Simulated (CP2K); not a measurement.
Ni

Input file:

```
&GLOBAL
  PROJECT ni_scf
  RUN_TYPE ENERGY_FORCE
  PRINT_LEVEL LOW
&END GLOBAL
&FORCE_EVAL
  METHOD QS
  STRESS_TENSOR ANALYTICAL
  &DFT
    BASIS_SET_FILE_NAME BASIS_MOLOPT_UCL
    POTENTIAL_FILE_NAME GTH_POTENTIALS
    UKS T
    MULTIPLICITY 3
    &MGRID
      CUTOFF 600
      REL_CUTOFF 60
      NGRIDS 5
    &END MGRID
    &QS
      METHOD GPW
      EPS_DEFAULT 1.0E-10
    &END QS
    &KPOINTS
      SCHEME MONKHORST-PACK 12 12 7
      GAMMA_CENTERED T
      SYMMETRY T
      SYMMETRY_BACKEND SPGLIB
    &END KPOINTS
    &SCF
      SCF_GUESS ATOMIC
      EPS_SCF 1.0E-6
      MAX_SCF 150
      ADDED_MOS 16 18
      CHOLESKY OFF
      EPS_EIGVAL 1.0E-7
      &DIAGONALIZATION ON
        ALGORITHM STANDARD
      &END DIAGONALIZATION
      &MIXING ON
        METHOD PULAY_MIXING
        ALPHA 0.4
        BETA 1.5
        NBUFFER 6
      &END MIXING
      &SMEAR ON
        METHOD FERMI_DIRAC
        ELECTRONIC_TEMPERATURE [K] 580.226
      &END SMEAR
    &END SCF
    &XC
      &XC_FUNCTIONAL PBE
      &END XC_FUNCTIONAL
    &END XC
    &PRINT
      &KPOINTS ON
      &END KPOINTS
      &MULLIKEN ON
      &END MULLIKEN
      &MO ON
        ENERGIES T
        OCCUPATION_NUMBERS T
        &EACH
          QS_SCF 0
        &END EACH
        ADD_LAST NUMERIC
      &END MO
      &LOWDIN ON
      &END LOWDIN
      &HIRSHFELD ON
        SHAPE_FUNCTION DENSITY
      &END HIRSHFELD
      &E_DENSITY_CUBE ON
        STRIDE 2
      &END E_DENSITY_CUBE
      &V_HARTREE_CUBE ON
        STRIDE 2
      &END V_HARTREE_CUBE
      &ELF_CUBE ON
        STRIDE 2
      &END ELF_CUBE
    &END PRINT
  &END DFT
  &SUBSYS
    &CELL
      A 2.4480228978 0.0000000000 0.0000000000
      B -1.2240114489 2.1200500186 0.0000000000
      C 0.0000000000 0.0000000000 4.0728075700
      PERIODIC XYZ
    &END CELL
    &COORD
      SCALED
      Ni  0.6666666667 0.3333333333 0.7500000000
      Ni  0.3333333333 0.6666666667 0.2500000000
    &END COORD
    &KIND Ni
      BASIS_SET TZVP-MOLOPT-SR-GTH-q18
      POTENTIAL GTH-PBE-q18
      MAGNETIZATION 1.0
    &END KIND
    &PRINT
      &ATOMIC_COORDINATES ON
      &END ATOMIC_COORDINATES
      &CELL ON
      &END CELL
    &END PRINT
  &END SUBSYS
  &PRINT
    &FORCES ON
    &END FORCES
    &STRESS_TENSOR ON
    &END STRESS_TENSOR
  &END PRINT
&END FORCE_EVAL
```

Launched as:

```sh
OMP_NUM_THREADS=2 cp2k.psmp -i ni_scf.inp -o ni_scf.out
```

Below, planes, directions and counts refer to the conventional cell (a = 2.45 Å, b = 2.45 Å, c = 4.07 Å, α = 90.00°, β = 90.00°, γ = 120.00°).

Space group P6₃/mmc; a structure from a database of computed crystals, not necessarily the ambient phase; computed pressure about 8 GPa in this cell; spin-polarised.

All numbers below come from Kohn-Sham DFT of a periodic cell, PBE, GTH-PBE with UZH-TZVP basis (short-range sets on d metals) (CP2K).

The density is the valence pseudo-density of a pseudopotential calculation; it isn't the true density close to the nuclei.

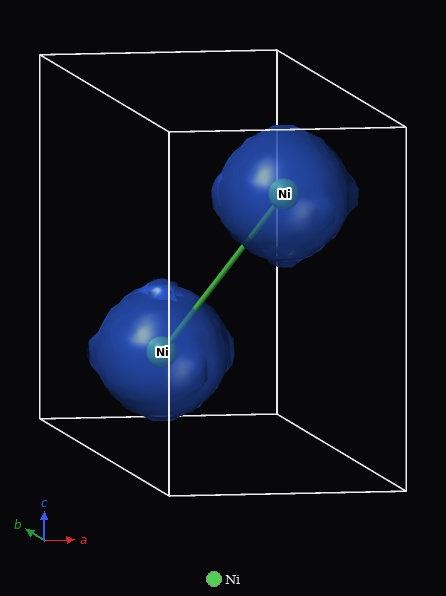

Figure 1. Isosurfaces of the spin density (up minus down) at +0.1 (blue) and −0.1 e/Å³ (red), seen at an oblique angle. Sticks mark near contacts.

Question: Which atoms carry the moments, and with what signs?

Answer: The spin density sits on Ni: +0.7 μB (×2) in one cell of 2 atoms: parallel moments (a ferromagnetic arrangement) in this solution. The cell of the calculation (2 atoms) carries 1.4 μB of net spin moment. Only one sign reaches the isovalue.

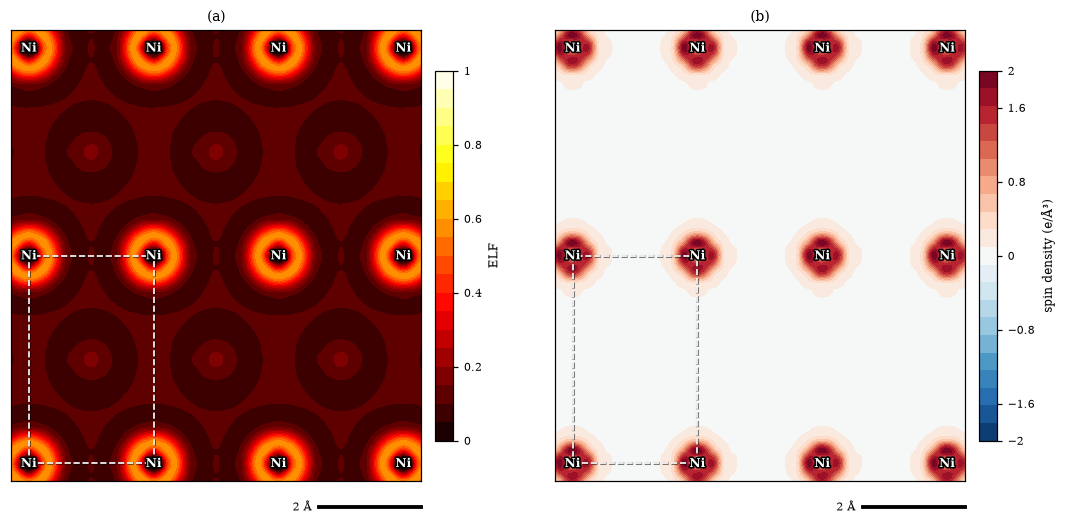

Figure 2. (a) electron localisation function of the up spins; (b) spin density (up minus down) on the (100) plane of the conventional cell.

Question: What does the map show?

Answer:
- The plane passes through Ni nuclei.
- Atoms just off the plane (Ni, 0.7 Å away) can leave unmarked features too.
- Ni–Ni (2.45 Å): the ELF is about 0.10 at the midpoint.
- The features right at Ni lie inside the core regions, where the map follows smoothed inner orbitals and isn't to be read closely.

The PBE single point behind this (2 atoms in its input) took 3.7 min of wall time on 2 threads of Arm Neoverse V2. The host was shared, so the time is rough.
